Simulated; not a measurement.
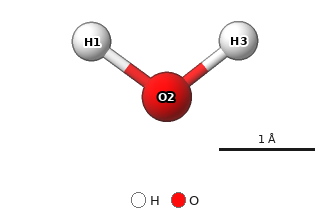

Figure 1. The input geometry (ball-and-stick view, seen on its broad side; atoms are numbered from 1 in the order of the input). Bond lengths as drawn: H–O 0.96 to 0.98 Å.

Geometry relaxation of H2O

The run: geometry relaxation of H2O. Method and program: RKS PBE0-D4/def2-TZVP.

Figures and captions count atoms from 1; the log counts them from 0 in places.

### The input
```yaml
crystal:
  periodic: [false, false, false]
  atoms:
    - {symbol: H, position_ang: [0.343219, -0.488189, 1.621871]}
    - {symbol: O, position_ang: [0.139591, -1.416271, 1.878567]}
    - {symbol: H, position_ang: [0.978143, -1.799299, 2.142655]}
basis:
  gaussian: {orbitals: def2-TZVP}
hamiltonian: {xc: pbe0, dispersion: d4}
relax: {f_tol: 0.005, max_steps: 200}
```

Hardware: 4 threads of Oxide Virtual Turin-like, 27 GiB of memory available, shared host.

Launched with:
```bash
dft run in.yaml --threads 4 --pin off --events-out ev --progress --plain --max-ram 9574MiB
```

### The program's output
```
Functional definition: PBE0
  name "PBE0"
  cite "Adamo & Barone, J. Chem. Phys. 110, 6158 (1999) doi:10.1063/1.478522"
  cite "Perdew, Burke & Ernzerhof, Phys. Rev. Lett. 77, 3865 (1996) doi:10.1103/PhysRevLett.77.3865"
  parent pbe
  parameter a = 0.25
  parameter kappa = 0.804
  parameter beta = 0.06672455060314922
  exchange = (1 - a)*pbe_x(kappa = kappa, mu = beta*pi^2/3) + a*exact_x
  correlation = pbe_c(beta = beta)
239 factors; their error is unknown
mean field evaluation 1: about -2074.4238 eV, gradient 5.0e1 eV
mean field evaluation 2: about -2069.4355 eV, gradient 7.3e1 eV
mean field evaluation 4: about -2078.3138 eV, gradient 1.7e-1 eV
mean field evaluation 8: about -2078.3172 eV, gradient 2.5e-1 eV
mean field -2078.31727002 eV, -76.3767509391 hartree, gradient 4.5e-5 eV, S^2 0.000000; 0 other end points of the search recorded, 0 dependent functions left out
the calculation of the forces begins
reference -2078.31728429 eV, -76.3767514634 hartree; 5, 5 occupied and 38, 38 virtual orbitals, 239 factors
relax step   1: F+E_penalty+E_count = -2078.32155894 eV  Δ(F+E_penalty+E_count) = +0.000e0 eV  max|allowed force component| = 1.163e0 eV/Å  Δτ_max = 0.0000 Å  (22 SCF iters, accepted)
these checks for a lower state are left out or cut short: starts, cluster_reference, orbital_swaps, neighbouring_geometries, increment
239 factors; their error is unknown
mean field evaluation 16: about -2078.3261 eV, gradient 1.3e0 eV
mean field -2078.33226611 eV, -76.3773020354 hartree, gradient 1.2e-5 eV, S^2 0.000000; 0 other end points of the search recorded, 0 dependent functions left out
the calculation of the forces begins
reference -2078.33228018 eV, -76.3773025524 hartree; 5, 5 occupied and 38, 38 virtual orbitals, 239 factors
relax step   2: F+E_penalty+E_count = -2078.33653004 eV  Δ(F+E_penalty+E_count) = -1.497e-2 eV  max|allowed force component| = 2.735e-1 eV/Å  Δτ_max = 0.0136 Å  (28 SCF iters, accepted)
these checks for a lower state are left out or cut short: starts, cluster_reference, orbital_swaps, neighbouring_geometries, increment
239 factors; their error is unknown
mean field -2078.33307629 eV, -76.3773318089 hartree, gradient 1.2e-5 eV, S^2 0.000000; 0 other end points of the search recorded, 0 dependent functions left out
the calculation of the forces begins
reference -2078.33309029 eV, -76.3773323236 hartree; 5, 5 occupied and 38, 38 virtual orbitals, 239 factors
relax step   3: F+E_penalty+E_count = -2078.33733185 eV  Δ(F+E_penalty+E_count) = -8.018e-4 eV  max|allowed force component| = 6.068e-3 eV/Å  Δτ_max = 0.0034 Å  (27 SCF iters, accepted)
these checks for a lower state are left out or cut short: starts, cluster_reference, orbital_swaps, neighbouring_geometries, increment
239 factors; their error is unknown
mean field evaluation 32: about -2078.3296 eV, gradient 2.5e-1 eV
mean field -2078.33307669 eV, -76.3773318236 hartree, gradient 1.2e-5 eV, S^2 0.000000; 0 other end points of the search recorded, 0 dependent functions left out
the calculation of the forces begins
reference -2078.33309070 eV, -76.3773323383 hartree; 5, 5 occupied and 38, 38 virtual orbitals, 239 factors
relax step   4: F+E_penalty+E_count = -2078.33733252 eV  Δ(F+E_penalty+E_count) = -6.673e-7 eV  max|allowed force component| = 1.018e-4 eV/Å  Δτ_max = 0.0001 Å  (27 SCF iters, accepted)
```

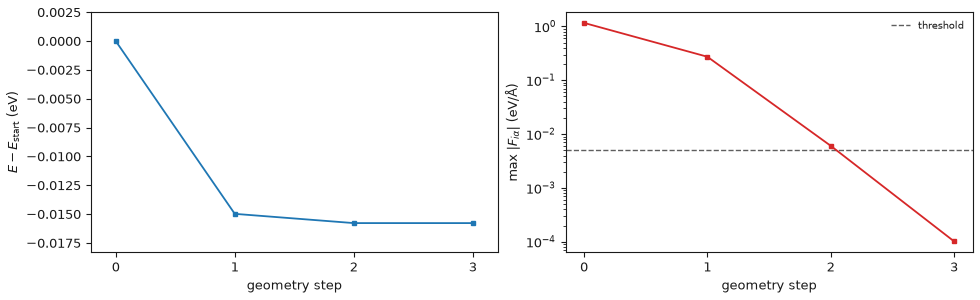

Figure 2. Progress of the relaxation, step by step (the first geometry is step 0 here and step 1 in the log).

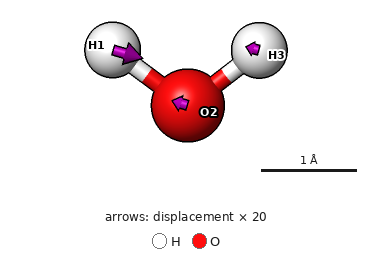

Figure 3. The starting structure with the displacements as pink arrows, magnified 20 times (ball-and-stick view, seen on its broad side). The two geometries are laid on each other by the best rigid fit. After 3 geometry steps the energy has fallen by 0.016 eV. The largest force component goes from 1.2 to 0.0001 eV/Å. The largest move after the best rigid fit is that of H1, 0.017 Å. By element the largest moves are H 0.017 Å, O 0.009 Å. Distances before and after: H1–O2 0.984 → 0.960 Å. (Atoms are counted from 1 in the order of the input.)

```
239 factors; their error is unknown
mean field -2078.33307669 eV, -76.3773318236 hartree, gradient 1.2e-5 eV, S^2 0.000000; 1 other end points of the search recorded, 0 dependent functions left out
the calculation of the forces begins
reference -2078.33309070 eV, -76.3773323383 hartree; 5, 5 occupied and 38, 38 virtual orbitals, 239 factors
Total energy: -2078.33734653 eV, -76.3774887372 hartree
Atom 0 at     0.345725    -0.504165     1.627320 Å, force    -0.000081    -0.000005    -0.000012 eV/Å
Atom 1 at     0.138381    -1.407574     1.875627 Å, force     0.000102     0.000082    -0.000008 eV/Å
Atom 2 at     0.976846    -1.792020     2.140146 Å, force    -0.000021    -0.000077     0.000021 eV/Å
Dipole moment:     0.385617     0.191355     0.005978 e Å
```

### Trajectory as extended XYZ (Å, eV, eV/Å), 4 frames, from step=1 to step=4
```
3
Properties=species:S:1:pos:R:3:forces:R:3 step=1 energy=-2078.32156
H     0.3432   -0.4882    1.6219   -0.1819  -1.1630   0.3342
O     0.1396   -1.4163    1.8786    0.1174   1.1114  -0.3291
H     0.9781   -1.7993    2.1427    0.0645   0.0516  -0.0052
3
Properties=species:S:1:pos:R:3:forces:R:3 step=2 energy=-2078.33653
H     0.3455   -0.5009    1.6263   -0.0523  -0.2735   0.0770
O     0.1383   -1.4097    1.8763    0.0410   0.2677  -0.0771
H     0.9771   -1.7932    2.1406    0.0113   0.0058   0.0001
3
Properties=species:S:1:pos:R:3:forces:R:3 step=3 energy=-2078.33733
H     0.3456   -0.5041    1.6273    0.0028   0.0035  -0.0006
O     0.1385   -1.4075    1.8756   -0.0019  -0.0061   0.0016
H     0.9769   -1.7922    2.1402   -0.0009   0.0026  -0.0010
3
Properties=species:S:1:pos:R:3:forces:R:3 step=4 energy=-2078.33733
H     0.3457   -0.5042    1.6273   -0.0001   0.0000   0.0000
O     0.1384   -1.4076    1.8756    0.0001   0.0001   0.0000
H     0.9768   -1.7920    2.1401    0.0000  -0.0001   0.0000
```

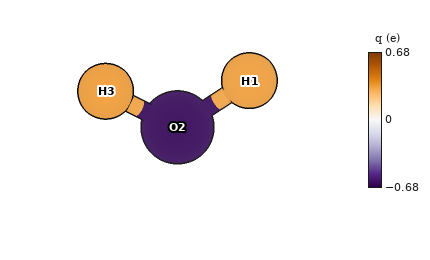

Figure 4. Mulliken charges, as the colour of each atom (ball-and-stick view, seen at an oblique angle; atoms are numbered from 1 in the order of the input; Mulliken charges depend strongly on the basis). By element: H +0.32 and O −0.65 e.

### Key numbers

```csv
quantity,value
outcome,converged
total energy,−2078.3373 eV
mean-field energy,−2078.3331 eV
dispersion energy,−0.0043 eV
SCF solution under orbital rotations,stable
largest force (length of the vector) at the end,under 0.001 eV/Å
dipole moment,2.07 D
wall time,1.4 s (CPU time 3.1 s)
peak memory,0.49 GiB
```
